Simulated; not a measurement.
# The complex V_Al-H in Al2O3 (R-3c) at charge −2

How does the lattice of Al2O3 (R-3c) respond to V_Al-H at charge −2, and which states lie at the filling edge? The model is a cell of 80 host atoms with 1 Al taken out and 1 H put in.

Program: an electronic-structure code. Level of theory: plane-wave PAW DFT, PBEsol; relaxation and single points of a defect supercell at fixed charge in a uniform background. Results are calculated unless marked as measured.

## Step 1: Set-up

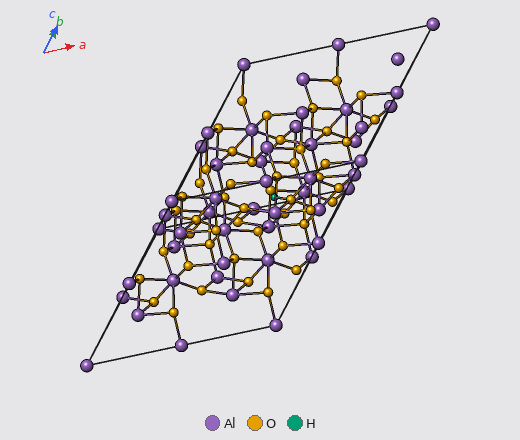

Start, viewed from a free direction; aluminium purple, oxygen orange, hydrogen teal. Bonds to atoms that aren't drawn are left out. Some periodic images of atoms are drawn too.

The cell holds 80 atoms: 31 Al, 48 O and 1 H. Its edges and angles: a = 10.280 Å, b = 10.280 Å, c = 10.280 Å, α = 55.3°, β = 55.3°, γ = 55.3°. It derives from Al2O3 (space group R-3c). Nearest the centre at fractional (0.426, 0.426, 0.426): H80 at 0.87 Å, O25 at 1.86 Å, O19 at 1.86 Å, O48 at 1.86 Å, O17 at 1.97 Å, O24 at 1.97 Å, O46 at 1.97 Å, Al1 at 2.66 Å. The cell carries charge −2.

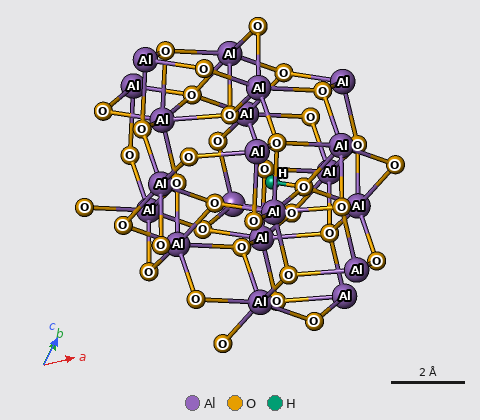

The atoms within 5 Å of the centre.

The host's dielectric constants go in as inputs: (3.30, 3.30, 3.26) for the electrons alone, (9.72, 9.72, 11.81) with the ions, computed on the host (DFPT, PBEsol).

The cell's shortest repeat is 9.5 Å.

## Step 2: Relaxing the atoms, PBEsol

Each atom starts 0.05 Å or so off its site in a random direction. Forces are taken at one point at (¼, ¼, ¼). The cell holds 2 electrons more than the neutral one, with a uniform background that keeps it neutral on the whole.

Contents of qm2.relax/input.yaml:

```yaml
crystal:
  lattice:
    - [4.77386743, 2.75619364, 8.67653806]
    - [-4.77386743, 2.75619364, 8.67653806]
    - [0.0, -5.51238729, 8.67653806]
  atoms:
    - { symbol: Al, position: [0.32396044, 0.32396044, 0.32396044] }
    - { symbol: Al, position: [0.07396044, 0.07396044, 0.07396044] }
    - { symbol: Al, position: [0.17603956, 0.17603956, 0.17603956] }
    - { symbol: O, position: [0.22207012, 0.02792988, 0.375] }
    - { symbol: O, position: [0.47207012, 0.125, 0.27792988] }
    - { symbol: O, position: [0.02792988, 0.375, 0.22207012] }
    - { symbol: O, position: [0.375, 0.22207012, 0.02792988] }
    - { symbol: O, position: [0.125, 0.27792988, 0.47207012] }
    - { symbol: O, position: [0.27792988, 0.47207012, 0.125] }
    - { symbol: Al, position: [0.32396044, 0.32396044, 0.82396044] }
    - { symbol: Al, position: [0.42603956, 0.42603956, 0.92603956] }
    - { symbol: Al, position: [0.07396044, 0.07396044, 0.57396044] }
    - { symbol: Al, position: [0.17603956, 0.17603956, 0.67603956] }
    - { symbol: O, position: [0.22207012, 0.02792988, 0.875] }
    - { symbol: O, position: [0.47207012, 0.125, 0.77792988] }
    - { symbol: O, position: [0.02792988, 0.375, 0.72207012] }
    - { symbol: O, position: [0.375, 0.22207012, 0.52792988] }
    - { symbol: O, position: [0.125, 0.27792988, 0.97207012] }
    - { symbol: O, position: [0.27792988, 0.47207012, 0.625] }
    - { symbol: Al, position: [0.32396044, 0.82396044, 0.32396044] }
    - { symbol: Al, position: [0.42603956, 0.92603956, 0.42603956] }
    - { symbol: Al, position: [0.07396044, 0.57396044, 0.07396044] }
    - { symbol: Al, position: [0.17603956, 0.67603956, 0.17603956] }
    - { symbol: O, position: [0.22207012, 0.52792988, 0.375] }
    - { symbol: O, position: [0.47207012, 0.625, 0.27792988] }
    - { symbol: O, position: [0.02792988, 0.875, 0.22207012] }
    - { symbol: O, position: [0.375, 0.72207012, 0.02792988] }
    - { symbol: O, position: [0.125, 0.77792988, 0.47207012] }
    - { symbol: O, position: [0.27792988, 0.97207012, 0.125] }
    - { symbol: Al, position: [0.32396044, 0.82396044, 0.82396044] }
    - { symbol: Al, position: [0.42603956, 0.92603956, 0.92603956] }
    - { symbol: Al, position: [0.07396044, 0.57396044, 0.57396044] }
    - { symbol: Al, position: [0.17603956, 0.67603956, 0.67603956] }
    - { symbol: O, position: [0.22207012, 0.52792988, 0.875] }
    - { symbol: O, position: [0.47207012, 0.625, 0.77792988] }
    - { symbol: O, position: [0.02792988, 0.875, 0.72207012] }
    - { symbol: O, position: [0.375, 0.72207012, 0.52792988] }
    - { symbol: O, position: [0.125, 0.77792988, 0.97207012] }
    - { symbol: O, position: [0.27792988, 0.97207012, 0.625] }
    - { symbol: Al, position: [0.82396044, 0.32396044, 0.32396044] }
    - { symbol: Al, position: [0.92603956, 0.42603956, 0.42603956] }
    - { symbol: Al, position: [0.57396044, 0.07396044, 0.07396044] }
    - { symbol: Al, position: [0.67603956, 0.17603956, 0.17603956] }
    - { symbol: O, position: [0.72207012, 0.02792988, 0.375] }
    - { symbol: O, position: [0.97207012, 0.125, 0.27792988] }
    - { symbol: O, position: [0.52792988, 0.375, 0.22207012] }
    - { symbol: O, position: [0.875, 0.22207012, 0.02792988] }
    - { symbol: O, position: [0.625, 0.27792988, 0.47207012] }
    - { symbol: O, position: [0.77792988, 0.47207012, 0.125] }
    - { symbol: Al, position: [0.82396044, 0.32396044, 0.82396044] }
    - { symbol: Al, position: [0.92603956, 0.42603956, 0.92603956] }
    - { symbol: Al, position: [0.57396044, 0.07396044, 0.57396044] }
    - { symbol: Al, position: [0.67603956, 0.17603956, 0.67603956] }
    - { symbol: O, position: [0.72207012, 0.02792988, 0.875] }
    - { symbol: O, position: [0.97207012, 0.125, 0.77792988] }
    - { symbol: O, position: [0.52792988, 0.375, 0.72207012] }
    - { symbol: O, position: [0.875, 0.22207012, 0.52792988] }
    - { symbol: O, position: [0.625, 0.27792988, 0.97207012] }
    - { symbol: O, position: [0.77792988, 0.47207012, 0.625] }
    - { symbol: Al, position: [0.82396044, 0.82396044, 0.32396044] }
    - { symbol: Al, position: [0.92603956, 0.92603956, 0.42603956] }
    - { symbol: Al, position: [0.57396044, 0.57396044, 0.07396044] }
    - { symbol: Al, position: [0.67603956, 0.67603956, 0.17603956] }
    - { symbol: O, position: [0.72207012, 0.52792988, 0.375] }
    - { symbol: O, position: [0.97207012, 0.625, 0.27792988] }
    - { symbol: O, position: [0.52792988, 0.875, 0.22207012] }
    - { symbol: O, position: [0.875, 0.72207012, 0.02792988] }
    - { symbol: O, position: [0.625, 0.77792988, 0.47207012] }
    - { symbol: O, position: [0.77792988, 0.97207012, 0.125] }
    - { symbol: Al, position: [0.82396044, 0.82396044, 0.82396044] }
    - { symbol: Al, position: [0.92603956, 0.92603956, 0.92603956] }
    - { symbol: Al, position: [0.57396044, 0.57396044, 0.57396044] }
    - { symbol: Al, position: [0.67603956, 0.67603956, 0.67603956] }
    - { symbol: O, position: [0.72207012, 0.52792988, 0.875] }
    - { symbol: O, position: [0.97207012, 0.625, 0.77792988] }
    - { symbol: O, position: [0.52792988, 0.875, 0.72207012] }
    - { symbol: O, position: [0.875, 0.72207012, 0.52792988] }
    - { symbol: O, position: [0.625, 0.77792988, 0.97207012] }
    - { symbol: O, position: [0.77792988, 0.97207012, 0.625] }
    - { symbol: H, position: [0.518791, 0.357068, 0.447435] }
  host:
    repeats: [2, 2, 2]
    atoms:
      - { symbol: Al, position: [0.64792089, 0.64792089, 0.64792089] }
      - { symbol: Al, position: [0.85207911, 0.85207911, 0.85207911] }
      # ... 8 more atoms of the perfect host
total_charge: -2
basis:
  ecutwfc: 420
  xc_grid: 2
hamiltonian:
  xc: pbesol
kpoints:
  mp_grid: { grid: [1, 1, 1], shift: [0.25, 0.25, 0.25] }
scf:
  occupations: { method: fixed }
  max_iter: 80
output:
  forces: true
  charged_corrections:
    epsilon: [3.3, 3.3, 3.26]
    static_epsilon: [9.72, 9.72, 11.81]
    defect_position: [0.426048, 0.426048, 0.426048]
relax:
  f_tol: 0.02
  max_steps: 80
  random_displacement: { amplitude: 0.05, seed: 6040 }
checkpoint:
  write: "../qm2.relax.run"
  compress: false
  write_wavefunctions: true
  write_every: 100000
```

The run is started by

```sh
$ dft run input.yaml --threads 8 --pin off --max-ram 22609MiB --backend cpu --events-out ev --progress --plain --runs-dir out
```

Numbers of over 12 decimals in the logs are rounded to 6 here.

What it wrote:

```text
[... repeated set-up lines and file paths are left out, and long positions are rounded to six places ...]
Engine: dft, aarch64-unknown-linux-gnu
Pseudopotentials: kind: paw
Pseudopotential: Al, paw, valence charge 3, recommended cutoff 420 eV (normal), Al.paw
Pseudopotential: O, paw, valence charge 6, recommended cutoff 420 eV (normal), O.paw
Pseudopotential: H, paw, valence charge 1, recommended cutoff 420 eV (normal), H.paw
Functional definition: PBEsol
  exchange = pbesol_x
  correlation = pbesol_c
Crystal: 80 atoms, lattice volume = 684.980 Å³
Basis set: ecut = 420 eV, 13367 PW (Γ), exchange–correlation on 144×144×144 points (8 copies of the dense FFT grid, shifted against one another)
Bands: 272, of which v1, the nominal top of the filled ones, is band 192 counted from 1 (191 counted from 0)
Symmetry: 1 space group operations
k-points: 1
Non-local potential: Al, projectors of the file, l = 0: 2, l = 1: 2, l = 2: 1
Non-local potential: O, projectors of the file, l = 0: 2, l = 1: 2, l = 2: 1
Non-local potential: H, projectors of the file, l = 0: 2, l = 1: 1
PAW form: soft (Blöchl's): semilocal exchange-correlation on the pseudo side does not see the compensation charge
PAW frozen core: Al, regenerated for the run's functional, and the local potential with it (the file was generated under x = pbe(κ = 0.804, μ = 0.219515), c = pbe(β = 0.066725))
PAW frozen core: O, regenerated for the run's functional, and the local potential with it (the file was generated under x = pbe(κ = 0.804, μ = 0.219515), c = pbe(β = 0.066725))
PAW one-centre angular grid: Al, 110 points (default); XC on 64 Gauss nodes
PAW one-centre angular grid: O, 110 points (default); XC on 64 Gauss nodes
PAW one-centre angular grid: H, 110 points (default); XC on 64 Gauss nodes
Initial density: superposition of atomic densities (neutral atoms scaled as one to the charged cell's electrons: chi_scale 0, normalization atom), corrected by the library's trained network
Initial wavefunctions: pseudopotential atomic-orbital guess
Functional: x = pbesol(κ = 0.804, μ = 0.123457), c = pbesol(β = 0.046)
SCF iter   1: F=—  HF=-43293.260097 eV  |F-HF|=—  |Δ(HF+E_count)|=         —  Δρ=2.66e-2  dr2=3.84e0  ethr=1.77e-3  ⟨swp⟩=5.0  Hψ=868  notcnv=0  defer=78
preconditioner: auto → Resta (q_TF=auto, 2.477 Å⁻¹)  ε∞=3.6  [insulator: Δε(μ)=4.351 eV  Ē_g=17.221 eV  n_scr=174 (ndim 8)  ℏωp=27.8 eV  f_vac=0.000  ε∞_Penn≈3.6]
SCF iter   2: F=—  HF=-43292.065439 eV  |F-HF|=—  |Δ(HF+E_count)|=    1.19e0  Δρ=3.93e-3  dr2=1.07e-1  ethr=1.00e-3  ⟨swp⟩=2.0  Hψ=423  notcnv=0  defer=78
SCF iter   3: F=—  HF=-43292.047318 eV  |F-HF|=—  |Δ(HF+E_count)|=   1.81e-2  Δρ=2.04e-3  dr2=3.77e-2  ethr=2.80e-5  ⟨swp⟩=2.0  Hψ=344  notcnv=0  defer=78
SCF iter   4: F=—  HF=-43292.038391 eV  |F-HF|=—  |Δ(HF+E_count)|=   8.93e-3  Δρ=8.73e-4  dr2=3.69e-3  ethr=9.81e-6  ⟨swp⟩=3.0  Hψ=346  notcnv=0  defer=78
SCF iter   5: F=—  HF=-43292.038113 eV  |F-HF|=—  |Δ(HF+E_count)|=   2.78e-4  Δρ=2.35e-4  dr2=3.19e-4  ethr=9.61e-7  ⟨swp⟩=3.0  Hψ=427  notcnv=0  defer=78
SCF iter   6: F=—  HF=-43292.038124 eV  |F-HF|=—  |Δ(HF+E_count)|=   1.08e-5  Δρ=6.80e-5  dr2=2.17e-5  ethr=8.30e-8  ⟨swp⟩=2.0  Hψ=347  notcnv=0  defer=78
SCF iter   7: F=-43292.038123 eV  HF=-43292.038124 eV  |F-HF|=1.67e-6  |Δ(HF+E_count)|=   1.73e-8  Δρ=2.76e-5  dr2=3.32e-6  ethr=2.60e-9  ⟨swp⟩=4.0  Hψ=804  notcnv=0
SCF 1 converged in 7 iterations: F = -43292.038123 eV  dr2 = 3.32e-6
  greatest PAW one-centre occupation: 0.861 electrons in one spin orbital (limit 2), on the O atom at site 24 (counted from 0), in its partial waves of l = 0
relax step   1: F+E_penalty+E_count = -43292.03812260 eV  Δ(F+E_penalty+E_count) = +0.000e0 eV  max|allowed force component| = 4.104e0 eV/Å  Δτ_max = 0.0000 Å  (7 SCF iters, dr2 threshold 1.00e-5 eV, accepted)
[... the SCF cycles and remarks between the steps are left out from here to the last step ...]
relax step   2: F+E_penalty+E_count = -43295.24774909 eV  Δ(F+E_penalty+E_count) = -3.210e0 eV  max|allowed force component| = 2.572e0 eV/Å  Δτ_max = 0.1835 Å  (6 SCF iters, dr2 threshold 1.00e-4 eV, accepted)
relax step   3: F+E_penalty+E_count = -43296.58172954 eV  Δ(F+E_penalty+E_count) = -1.334e0 eV  max|allowed force component| = 1.152e0 eV/Å  Δτ_max = 0.1956 Å  (6 SCF iters, dr2 threshold 1.00e-4 eV, accepted)
relax step   4: F+E_penalty+E_count = -43296.73541062 eV  Δ(F+E_penalty+E_count) = -1.537e-1 eV  max|allowed force component| = 9.772e-1 eV/Å  Δτ_max = 0.1070 Å  (5 SCF iters, dr2 threshold 1.00e-4 eV, accepted)
relax step   5: F+E_penalty+E_count = -43296.79602449 eV  Δ(F+E_penalty+E_count) = -6.061e-2 eV  max|allowed force component| = 1.775e-1 eV/Å  Δτ_max = 0.0504 Å  (5 SCF iters, dr2 threshold 1.00e-4 eV, accepted)
relax step   6: F+E_penalty+E_count = -43296.80161131 eV  Δ(F+E_penalty+E_count) = -5.587e-3 eV  max|allowed force component| = 9.177e-2 eV/Å  Δτ_max = 0.0448 Å  (5 SCF iters, dr2 threshold 1.97e-6 eV, accepted)
relax step   7: F+E_penalty+E_count = -43296.80332330 eV  Δ(F+E_penalty+E_count) = -1.712e-3 eV  max|allowed force component| = 1.365e-2 eV/Å  Δτ_max = 0.0196 Å  (5 SCF iters, dr2 threshold 5.26e-7 eV, accepted)
iter 1 solved again at ethr=2.47e-11 eV; its pass at ethr=3.10e-3 eV (dr2=9.50e-8 eV) is discarded
SCF iter   1: F=—  HF=-43296.803277 eV  |F-HF|=—  |Δ(HF+E_count)|=         —  Δρ=4.50e-6  dr2=9.54e-8  ethr=2.47e-11  ⟨swp⟩=1.0  Hψ=618  notcnv=0  defer=73
SCF iter   2: F=-43296.803323 eV  HF=-43296.803323 eV  |F-HF|=3.11e-9  |Δ(HF+E_count)|=   4.62e-5  Δρ=1.44e-6  dr2=1.26e-8  ethr=2.47e-11  ⟨swp⟩=4.0  Hψ=683  notcnv=0
SCF 8 converged in 2 iterations: F = -43296.803323 eV  dr2 = 1.26e-8
relax step   8: F+E_penalty+E_count = -43296.80332334 eV  Δ(F+E_penalty+E_count) = -4.361e-8 eV  max|allowed force component| = 1.360e-2 eV/Å  Δτ_max = 0.0000 Å  (2 SCF iters, accepted)
NSCF: frozen V_eff on 1 k-points
the band table was solved once a step of the walk had ended and its energy, with any forces and stress, was formed, with the checks that follow a solve (1421 applications of the Hamiltonian). They found nothing against the state; [...]
SCF converged after 2 iterations
Free energy (F): -43296.803323 eV
Harris-Foulkes:  -43296.803323 eV  (|F-HF|=3.11e-9)
Internal energy: -43296.803323 eV  (E = F + TS)
E sigma→0 (E₀):  -43296.803323 eV
Fermi energy:    7.913279 eV
--- Per-component energies (eV) ---
  E_band       = 390.825804
  E_kinetic    = 9442.744567
  E_local      = -16002.112065  (includes V_loc(G=0)·N_el)
  E_nonlocal   = 2612.334266
  E_hartree    = 5874.039596
  E_xc         = -4832.030152
  E_vxc        = -5543.490279  (∫ρ·V_xc dr)
  E_paw        = -21445.108704  (= ΣΔE_a)
  E_vpaw       = -1866.848764  (= ΣTr[D̂ρ^β])
  E_aug_tail   = 0.120307  (compensation charges beyond the density's cutoff)
  E_ewald      = -18949.078267
  E_core_change = 2.287129  (= ΣΔE_core)
  E_smearing   = -0.000000  (= −TS)
  E_closure    = 0.000000  (closes the sum)
  E_deformation_potential = -36.524462  (in the stress; not in F)
  Σ components = -43296.803323   (vs F -43296.803323, Δ=0.00e0)
--- Forces (eV/Å), atoms counted from 1 ---
  atom   1  Al    -0.00062019    -0.00146626    -0.00202119
  atom   2  Al    -0.00035549    -0.00014798     0.00032235
  [... 14 atoms left out ...]
  atom  17  O     -0.00175066    -0.00175114    -0.00163746
  [... 1 atom left out ...]
  atom  19  O     -0.00097863    -0.00093330    -0.00114667
  [... 4 atoms left out ...]
  atom  24  O     -0.00241532     0.00209655    -0.00431177
  atom  25  O      0.00669473    -0.00171595    -0.00560187
  [... 6 atoms left out ...]
  atom  32  Al    -0.00107641    -0.00071909    -0.00056384
  [... 13 atoms left out ...]
  atom  46  O     -0.00268420     0.00271967    -0.00262842
  [... 1 atom left out ...]
  atom  48  O     -0.01360257     0.00297062     0.00369663
  [... 13 atoms left out ...]
  atom  62  Al     0.00003028     0.00259294     0.00019013
  [... 17 atoms left out ...]
  atom  80  H      0.00649936    -0.00599651     0.00368365
  max |Σ_I F_I| component: 6.95e-6 eV/Å
--- Charged-cell corrections in eV (Makov–Payne, q = -2.000 e, ε = [9.720, 9.720, 11.810]) ---
  F (periodic)     = -43296.803323  (uncorrected; the corrections below are reported, never added to it)
  E_corr1          = +0.909765  (monopole, q²α_M/2ε̄L, of the cell on which ε is isotropic)
  F Makov-Payne    = -43295.893559  (F + E_corr1; no measured alignment; for a localised charge, not one spread in a band: unchecked)
  no potential alignment in this run, which stands beside a crystal: run the host's input off dft write-host-input, and read the two finished runs by dft place-levels (neither reads a slab, a wire or a sheet, whose cell leaves a vacuum)
--- Band table (eV) ---
  k-point 0: bands = ["-11.8818", "-11.4943", "-11.1516", "-10.8728", [... 264 left out ...] "20.3815", "20.3996", "20.4380", "20.4768"]
--- Relaxed structure (8 steps of the walk, 8 accepted, 0 SCFs on fresh bases) ---
  F+E_penalty+E_count = -43296.80332334 eV   max|allowed force component| = 1.360e-2 eV/Å
  atoms:
    - { symbol: Al, position: [0.331884, 0.331911, 0.331516] }
    - { symbol: Al, position: [0.073242, 0.074886, 0.073464] }
    [... 14 atoms left out ...]
    - { symbol: O, position: [0.370628, 0.208259, 0.533566] }
    [... 1 atom left out ...]
    - { symbol: O, position: [0.268867, 0.476295, 0.635681] }
    [... 4 atoms left out ...]
    - { symbol: O, position: [0.208595, 0.532804, 0.369778] }
    - { symbol: O, position: [0.479382, 0.633444, 0.268287] }
    [... 6 atoms left out ...]
    - { symbol: Al, position: [0.095064, 0.564418, 0.564926] }
    [... 13 atoms left out ...]
    - { symbol: O, position: [0.533593, 0.369547, 0.209988] }
    [... 1 atom left out ...]
    - { symbol: O, position: [0.627319, 0.280272, 0.469925] }
    [... 13 atoms left out ...]
    - { symbol: Al, position: [0.565003, 0.565688, 0.092884] }
    [... 17 atoms left out ...]
    - { symbol: H, position: [0.525845, 0.386601, 0.454485] }
```

Elapsed: 44 s, on 8 threads of Arm Neoverse V2, shared host; peak memory 1.4 GiB.

Relaxation path:

```
step  energy less that of the first step (eV)  largest force component (eV/Å)
   1                                   0.0000                          4.1043
   2                                  -3.2096                          2.5718
   3                                  -4.5436                          1.1520
   4                                  -4.6973                          0.9772
   5                                  -4.7579                          0.1775
   6                                  -4.7635                          0.0918
   7                                  -4.7652                          0.0136
   8                                  -4.7652                          0.0136
```

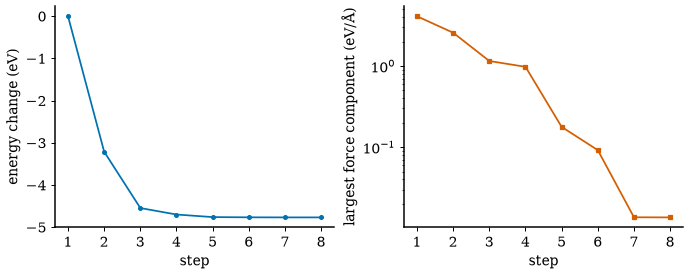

Energy and largest force along the relaxation.

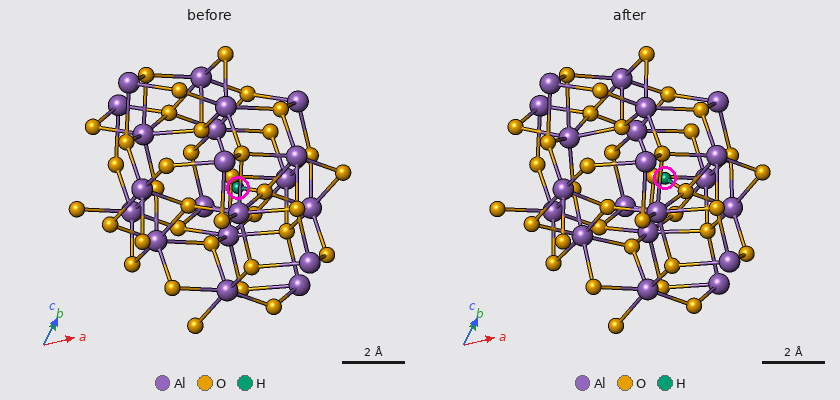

Before and after: the atoms that start within 5 Å of the centre. H80, which moves most, is ringed if it is among them.

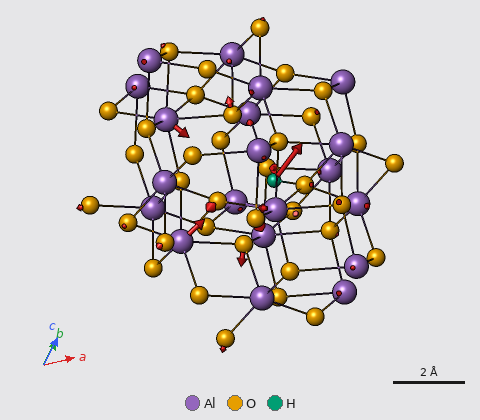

Displacements in the relaxation from the typed sites near the centre, exaggerated, the mean shift taken out; the longest in the cell stands for 0.40 Å.

The atoms that moved most (Å, from the sites as typed, ahead of the random displacement, the mean shift of all atoms taken out):

```
atom      dx      dy      dz  length
 H80  -0.103   0.060   0.377   0.395
 Al1   0.004   0.000   0.202   0.202
Al32   0.151   0.080   0.020   0.172
Al62   0.001  -0.154   0.013   0.154
 O24  -0.083   0.003  -0.121   0.147
 O17   0.050  -0.083  -0.110   0.147
 O46   0.058   0.065  -0.104   0.136
 O25  -0.001   0.095   0.052   0.108
```

The largest force component ends at 0.0136 eV/Å, within the tolerance of 0.02 eV/Å. The energy fell by 4.77 eV, counted from the randomly displaced start.

The atoms nearest to the centre after the run:

```
atom  distance (Å)
 H80         1.018
 O48         1.870
 O25         1.965
 O19         1.969
 O46         2.106
 O17         2.116
 O24         2.120
 Al1         2.454
```

Neighbours of the added atoms: H80: O48 1.00, O25 2.11, O19 2.21 Å.

[end of part 1 of 2]

[Logs are printed without paths, hosts, clocks, repeated set-up lines and the standing remarks that a program may print on its own settings, such as how far it seeks lower states.]

[Hosts, paths, dates, database ids (printed as entryN), source tags and the programs' standing remarks are cut or masked in the printed files.]

[A defect's name tells the site on which it was built; relaxed atoms can leave that site.]

[For some hosts the program warned that the k-mesh of the response run may be too coarse for force constants and the static dielectric constant; such warnings are not shown here.]
